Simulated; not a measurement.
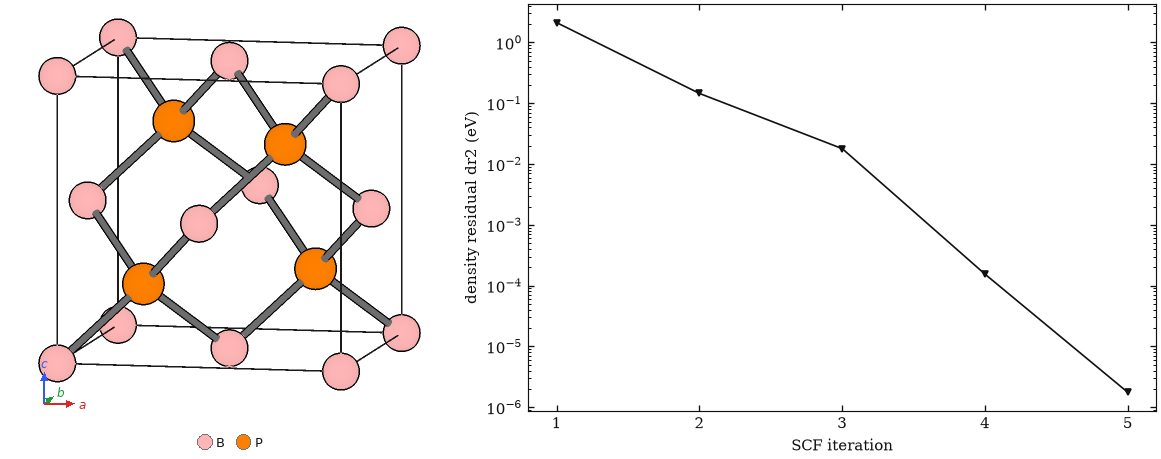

Beside the plot: the structure in its conventional cell.

The plot shows the SCF iterations of a calculation: density residual dr2.

BP (2 atoms in the cell), run with an electronic-structure code.

```
crystal:
  lattice:
    - [0.0, 2.2383340787, 2.2383340787]
    - [2.2383340787, 0.0, 2.2383340787]
    - [2.2383340787, 2.2383340787, 0.0]
  atoms:
    - { symbol: B, position: [0.0, 0.0, 0.0] }
    - { symbol: P, position: [0.75, 0.75, 0.75] }
  symmetry: { detect: false }
kpoints:
  mp_grid: { grid: [15, 15, 15] }
scf:
  occupations: { method: fermi_dirac, width: 0.05 }
hamiltonian:
  xc: pbesol
  pseudopotentials: { kind: all_electron, lapw: { basis_error: 0.001 } }
output:
  forces: true
  stress: true
  eigenvalues: true
```

Command:
```bash
dft run input.yaml --threads 1 --pin off --max-ram 2048MiB --backend cpu --events-out ev --progress --plain --runs-dir out
```

How did this run end?

It did not finish: the time limit cut it off after 5 iterations. The residual goes from 2.1 at the first step to 1.8 × 10⁻⁶ at the last.

The run behind this (2 atoms in its input) was stopped at its time limit after 2.2 min of wall time on one thread of Intel Xeon Platinum 8259CL (Skylake/Cascade Lake), with a peak memory of 1.6 GiB. The host was shared, and the program was a development build.
